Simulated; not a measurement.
# CH₆BClSi: one molecule under many settings, part 2 of 2

Gaussian basis; the settings change from run to run. Earlier steps stand in the parts before.

**7. wB97M-V/pcseg-2**

Set apart from the defaults: charge -1, multiplicity 2, restricted open-shell orbitals, atoms shaken by 0.03 Å, density fitting with cc-pVTZ-jkfit, a point charge of 0.50 e beside it.

The input, in.yaml:

```yaml
crystal:
  periodic: [false, false, false]
  atoms:
    - {symbol: B, position_ang: [-1.011281, 1.516960, -0.527401]}
    - {symbol: Si, position_ang: [0.191978, -0.110834, -0.587208]}
    - {symbol: C, position_ang: [0.856370, -0.824376, 1.081223]}
    - {symbol: Cl, position_ang: [-1.248049, -1.363636, -1.397009]}
    - {symbol: H, position_ang: [-1.069394, 2.270864, -1.421193]}
    - {symbol: H, position_ang: [-1.725984, 1.620167, 0.437991]}
    - {symbol: H, position_ang: [1.330052, -0.056458, -1.577695]}
    - {symbol: H, position_ang: [-0.038319, -0.961076, 1.738950]}
    - {symbol: H, position_ang: [1.276584, -1.776151, 0.863781]}
    - {symbol: H, position_ang: [1.584766, -0.166831, 1.505646]}
basis:
  gaussian: {orbitals: pcseg-2, fitting: {mean_field: cc-pVTZ-jkfit}, point_charges: [{charge: 0.50, position_ang: [5.729, -0.403, 0.068]}]}
total_charge: -1
magnetization: {spin_polarized: false, initial_magnetization: 1}
hamiltonian: {xc: {name: wB97M-V}}
```

Launch:

```console
$ dft run in.yaml --threads 2 --pin off --events-out ev --progress --plain --max-ram 4352MiB
```

The log of the run, cut to the lines that bear on the results:

```text
Functional definition: wB97M-V
  name "wB97M-V"
  cite "Mardirossian & Head-Gordon, J. Chem. Phys. 144, 214110 (2016) doi:10.1063/1.4952647"
  cite "Becke, J. Chem. Phys. 107, 8554 (1997) doi:10.1063/1.475007"
  cite "Vydrov & Van Voorhis, J. Chem. Phys. 133, 244103 (2010) doi:10.1063/1.3521275"
  # Of w^i u^j: cxij and so on, Table III.
[...]
  gx(w, u) = 1 - cx + cx01*u + cx10*w
  gss(w, u) = css00 + css04*u^4 + css10*w + css20*w^2 + css43*w^4*u^3
  gos(w, u) = cos00 + cos10*w + (cos20 + cos21*u)*w^2 + (cos60 + cos61*u)*w^6
[...]
      + integral(e_c_pw_mod_opposite_spin*gos(b97_w_opposite, b97_u_opposite)) + vv10(b, c)
580 factors; integrals over basis functions are off by at most 9.4e-1 eV
580 factors; integrals over basis functions are off by at most 5.2e-6 eV
[...]
mean field -22212.45045783 eV, -816.2924981855 hartree, gradient 2.0e-5 eV, S^2 0.750000; 0 other end points of the search recorded, 0 dependent functions left out
reference -22212.45051818 eV, -816.2925004033 hartree; 25, 24 occupied and 187, 188 virtual orbitals, 580 factors
Total energy: -22212.45051818 eV, -816.2925004033 hartree
```

Run time: 22 s. Hardware: 2 threads of Arm Neoverse V2, shared host; peak memory 0.89 GiB.

**8. wB97M-V/def2-SVPD**

The input, in.yaml:

```yaml
crystal:
  periodic: [false, false, false]
  atoms:
    - {symbol: B, position_ang: [-0.977171, 1.488576, -0.506114]}
    - {symbol: Si, position_ang: [0.198242, -0.127511, -0.585934]}
    - {symbol: C, position_ang: [0.802317, -0.852972, 1.017925]}
    - {symbol: Cl, position_ang: [-1.269265, -1.374563, -1.394844]}
    - {symbol: H, position_ang: [-1.087016, 2.222437, -1.442395]}
    - {symbol: H, position_ang: [-1.687639, 1.667740, 0.439192]}
    - {symbol: H, position_ang: [1.310107, -0.081157, -1.571921]}
    - {symbol: H, position_ang: [-0.018240, -0.952112, 1.731214]}
    - {symbol: H, position_ang: [1.246873, -1.837456, 0.856762]}
    - {symbol: H, position_ang: [1.564893, -0.204084, 1.459114]}
basis:
  gaussian: {orbitals: def2-SVPD}
hamiltonian: {xc: {name: wB97M-V}}
output: {forces: true}
```

Same command.

The log of the run, cut to the lines that bear on the results:

```text
Functional definition: wB97M-V
  name "wB97M-V"
  cite "Mardirossian & Head-Gordon, J. Chem. Phys. 144, 214110 (2016) doi:10.1063/1.4952647"
  cite "Becke, J. Chem. Phys. 107, 8554 (1997) doi:10.1063/1.475007"
  cite "Vydrov & Van Voorhis, J. Chem. Phys. 133, 244103 (2010) doi:10.1063/1.3521275"
  # Of w^i u^j: cxij and so on, Table III.
[...]
  gx(w, u) = 1 - cx + cx01*u + cx10*w
  gss(w, u) = css00 + css04*u^4 + css10*w + css20*w^2 + css43*w^4*u^3
  gos(w, u) = cos00 + cos10*w + (cos20 + cos21*u)*w^2 + (cos60 + cos61*u)*w^6
[...]
      + integral(e_c_pw_mod_opposite_spin*gos(b97_w_opposite, b97_u_opposite)) + vv10(b, c)
1225 factors; their error is unknown
521 factors; integrals over basis functions are off by at most 1.8e-5 eV
[...]
Atom 0 at    -0.977171     1.488576    -0.506114 Å, force     0.037074    -0.026969     0.009558 eV/Å
Atom 1 at     0.198242    -0.127511    -0.585934 Å, force     0.333246     0.343749     0.072163 eV/Å
Atom 2 at     0.802317    -0.852972     1.017925 Å, force    -0.056835     0.047948    -0.122437 eV/Å
Atom 3 at    -1.269265    -1.374563    -1.394844 Å, force    -0.336658    -0.329691    -0.191572 eV/Å
Atom 4 at    -1.087016     2.222437    -1.442395 Å, force     0.004210     0.066270    -0.090100 eV/Å
Atom 5 at    -1.687639     1.667740     0.439192 Å, force    -0.054081     0.009997     0.093915 eV/Å
Atom 6 at     1.310107    -0.081157    -1.571921 Å, force    -0.009283    -0.005439    -0.003364 eV/Å
Atom 7 at    -0.018240    -0.952112     1.731214 Å, force    -0.161737    -0.029841     0.157756 eV/Å
Atom 8 at     1.246873    -1.837456     0.856762 Å, force     0.090342    -0.199656    -0.019475 eV/Å
Atom 9 at     1.564893    -0.204084     1.459114 Å, force     0.153723     0.123632     0.093556 eV/Å
Dipole moment:     0.300474     0.194835     0.295922 e Å
```

It took 12 s on 2 threads of Arm Neoverse V2, shared host; peak memory 0.47 GiB.

Largest force 0.509 eV/Å, dipole 2.23 D.

**9. wPBEh/aug-cc-pVDZ**

This run has multiplicity 3, restricted open-shell orbitals, atoms shaken by 0.08 Å, relativity set to scalar.

The input, in.yaml:

```yaml
crystal:
  periodic: [false, false, false]
  atoms:
    - {symbol: B, position_ang: [-1.049985, 1.438296, -0.576117]}
    - {symbol: Si, position_ang: [0.301844, -0.039508, -0.556864]}
    - {symbol: C, position_ang: [0.806553, -0.847371, 0.919547]}
    - {symbol: Cl, position_ang: [-1.101899, -1.437480, -1.600837]}
    - {symbol: H, position_ang: [-0.997351, 2.224691, -1.463081]}
    - {symbol: H, position_ang: [-1.631097, 1.646256, 0.440709]}
    - {symbol: H, position_ang: [1.350858, -0.185050, -1.544100]}
    - {symbol: H, position_ang: [-0.178084, -0.972075, 1.759031]}
    - {symbol: H, position_ang: [1.281566, -1.925281, 0.925762]}
    - {symbol: H, position_ang: [1.397360, -0.092248, 1.542526]}
basis:
  gaussian: {orbitals: aug-cc-pVDZ}
magnetization: {spin_polarized: false, initial_magnetization: 2}
hamiltonian: {xc: {name: wPBEh}, pseudopotentials: {relativity: scalar}}
output: {forces: true}
```

The command is unchanged.

The log of the run, cut to the lines that bear on the results:

```text
Functional definition: wPBEh
  name "wPBEh"
  cite "Heyd, Scuseria & Ernzerhof, J. Chem. Phys. 118, 8207 (2003) doi:10.1063/1.1564060"
  cite "Krukau, Vydrov, Izmaylov & Scuseria, J. Chem. Phys. 125, 224106 (2006) doi:10.1063/1.2404663"
  cite "Heyd & Scuseria, J. Chem. Phys. 120, 7274 (2004) doi:10.1063/1.1668634"
  cite "Ernzerhof & Perdew, J. Chem. Phys. 109, 3313 (1998) doi:10.1063/1.476928"
  cite "Perdew, Burke & Ernzerhof, Phys. Rev. Lett. 77, 3865 (1996) doi:10.1103/PhysRevLett.77.3865"
  parent pbe
[...]
1514 factors; integrals over basis functions are off by at most 9.7e-4 eV
220 factors; integrals over basis functions are off by at most 8.1e-7 eV
[...]
mean field -22248.31635377 eV, -817.6105455507 hartree, gradient 5.7e-5 eV, S^2 2.000000; 2 other end points of the search recorded, 0 dependent functions left out
[...]
Relativity: scalar
Atom 0 at    -1.049985     1.438296    -0.576117 Å, force    -0.770822     1.223985     0.060325 eV/Å
Atom 1 at     0.301844    -0.039508    -0.556864 Å, force    -1.654102    -1.116221    -2.274850 eV/Å
Atom 2 at     0.806553    -0.847371     0.919547 Å, force    -1.318107    -1.789329     6.308709 eV/Å
Atom 3 at    -1.101899    -1.437480    -1.600837 Å, force     0.459472     0.273309     0.380984 eV/Å
Atom 4 at    -0.997351     2.224691    -1.463081 Å, force     0.594255    -0.126279    -0.642412 eV/Å
Atom 5 at    -1.631097     1.646256     0.440709 Å, force     0.223808    -0.546256     0.714249 eV/Å
Atom 6 at     1.350858    -0.185050    -1.544100 Å, force     0.703684     0.692595    -0.766796 eV/Å
Atom 7 at    -0.178084    -0.972075     1.759031 Å, force     2.531902     0.264291    -2.622894 eV/Å
Atom 8 at     1.281566    -1.925281     0.925762 Å, force    -0.693316     2.205955    -0.391684 eV/Å
Atom 9 at     1.397360    -0.092248     1.542526 Å, force    -0.076773    -1.082050    -0.765630 eV/Å
Dipole moment:     0.478255    -0.106333     0.399524 e Å
```

Run time: 20 s. Hardware: 2 threads of Arm Neoverse V2, shared host; peak memory 0.65 GiB.

Largest force 6.689 eV/Å, dipole 3.04 D.

**10. r2SCAN/aug-cc-pVDZ**

Options: a grid of angular degree 23, D3(BJ) with three-body dispersion.

The input, in.yaml:

```yaml
crystal:
  periodic: [false, false, false]
  atoms:
    - {symbol: B, position_ang: [-0.977171, 1.488576, -0.506114]}
    - {symbol: Si, position_ang: [0.198242, -0.127511, -0.585934]}
    - {symbol: C, position_ang: [0.802317, -0.852972, 1.017925]}
    - {symbol: Cl, position_ang: [-1.269265, -1.374563, -1.394844]}
    - {symbol: H, position_ang: [-1.087016, 2.222437, -1.442395]}
    - {symbol: H, position_ang: [-1.687639, 1.667740, 0.439192]}
    - {symbol: H, position_ang: [1.310107, -0.081157, -1.571921]}
    - {symbol: H, position_ang: [-0.018240, -0.952112, 1.731214]}
    - {symbol: H, position_ang: [1.246873, -1.837456, 0.856762]}
    - {symbol: H, position_ang: [1.564893, -0.204084, 1.459114]}
basis:
  gaussian: {orbitals: aug-cc-pVDZ, final_grid: {core_spheres: 8, valence_spheres: 7, degree: 23}}
hamiltonian: {xc: {name: r2SCAN}, dispersion: d3bjatm}
output: {forces: true}
```

Same command.

The log of the run, cut to the lines that bear on the results:

```text
Functional definition: r2SCAN
  name "r2SCAN"
  cite "Furness, Kaplan, Ning, Perdew & Sun, J. Phys. Chem. Lett. 11, 8208 (2020) doi:10.1021/acs.jpclett.0c02405"
  cite "Furness, Kaplan, Ning, Perdew & Sun, J. Phys. Chem. Lett. 11, 9248 (2020) doi:10.1021/acs.jpclett.0c03077"
  parent r2scan
[...]
1477 factors; their error is unknown
[...]
mean field -22209.37659818 eV, -816.1795359271 hartree, gradient 1.4e-5 eV, S^2 0.000000; 0 other end points of the search recorded, 0 dependent functions left out
[...]
reference -22209.37663012 eV, -816.1795371008 hartree; 24, 24 occupied and 130, 130 virtual orbitals, 1477 factors
Total energy: -22209.43918048 eV, -816.1818357840 hartree
Atom 0 at    -0.977171     1.488576    -0.506114 Å, force     0.050394    -0.064534    -0.006166 eV/Å
Atom 1 at     0.198242    -0.127511    -0.585934 Å, force     0.322295     0.439143     0.140270 eV/Å
Atom 2 at     0.802317    -0.852972     1.017925 Å, force     0.001788    -0.023807     0.008886 eV/Å
Atom 3 at    -1.269265    -1.374563    -1.394844 Å, force    -0.459377    -0.367245    -0.246353 eV/Å
Atom 4 at    -1.087016     2.222437    -1.442395 Å, force    -0.023048     0.120998    -0.160260 eV/Å
Atom 5 at    -1.687639     1.667740     0.439192 Å, force    -0.120738     0.021470     0.158419 eV/Å
Atom 6 at     1.310107    -0.081157    -1.571921 Å, force     0.140297    -0.013730    -0.141071 eV/Å
Atom 7 at    -0.018240    -0.952112     1.731214 Å, force    -0.163240    -0.028134     0.158147 eV/Å
Atom 8 at     1.246873    -1.837456     0.856762 Å, force     0.096384    -0.208456    -0.011634 eV/Å
Atom 9 at     1.564893    -0.204084     1.459114 Å, force     0.155245     0.124295     0.099761 eV/Å
Dipole moment:     0.283759     0.157158     0.285437 e Å
```

Run time: 3.4 s. Hardware: 2 threads of Arm Neoverse V2, shared host.

Largest force 0.638 eV/Å, dipole 2.08 D.

**11. All runs side by side**

```
               level  charge  multiplicity               geometry  functions  energy (eV)   time
  wB97X-V/cc-pVTZ-DK       0             1  relaxed, point charge        212   -22266.280   38 s
  B2PLYP/aug-pcseg-2      -1             2                 scaled        330   -22205.193   90 s
       PBE0/def2-SVP      -1             2                relaxed         94   -22194.781    3 s
LC-wPBE/x2c-TZVPPall       0             1                relaxed        230   -22262.214   27 s
   PBEsol/cc-pVTZ-DK       1             2                 shaken        212   -22201.404  8.5 s
     wB97M-V/pcseg-2      -1             2   shaken, point charge        212   -22212.451   22 s
   wB97M-V/def2-SVPD       0             1                relaxed        139   -22202.001   12 s
   wPBEh/aug-cc-pVDZ       0             3                 shaken        154   -22248.316   20 s
  r2SCAN/aug-cc-pVDZ       0             1                relaxed        154   -22209.439  3.4 s
```

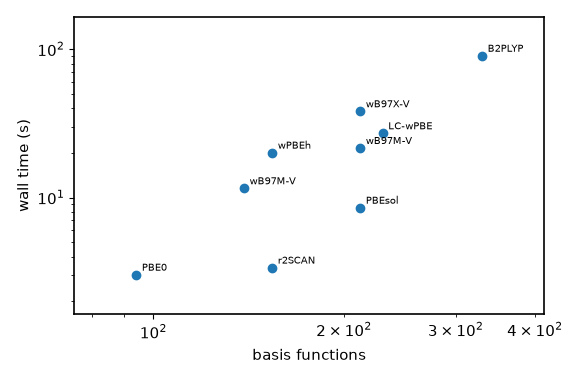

Wall time against the number of basis functions (shared host).

**12. Results**

The summary covers parts 1 to 2.

| quantity | value |
| --- | --- |
| runs | 9 |
| quickest | PBE0/def2-SVP, 3 s |
| slowest | B2PLYP/aug-pcseg-2, 90 s |
| spread of total energies, same state and geometry | 60.2 eV |
| dipole, same state and geometry | 2.08 to 2.23 D |

B2PLYP/aug-pcseg-2 took 30 times as long as PBE0/def2-SVP. The jobs differ in tasks and options as well as level. The totals spread over 60 eV; they can't be compared across methods or bases. Some of these runs are scalar-relativistic and others not, which shifts the totals of all-electron atoms past neon by eV; core potentials, where a basis has them, take the core out of the total altogether. At the PBE0-D4/def2-TZVP geometry and in the same state, runs without warnings or point charges leave forces up to 0.64 eV/Å (r2SCAN/aug-cc-pVDZ). At that geometry and state the dipole changes by 8 % between the lowest and highest value.
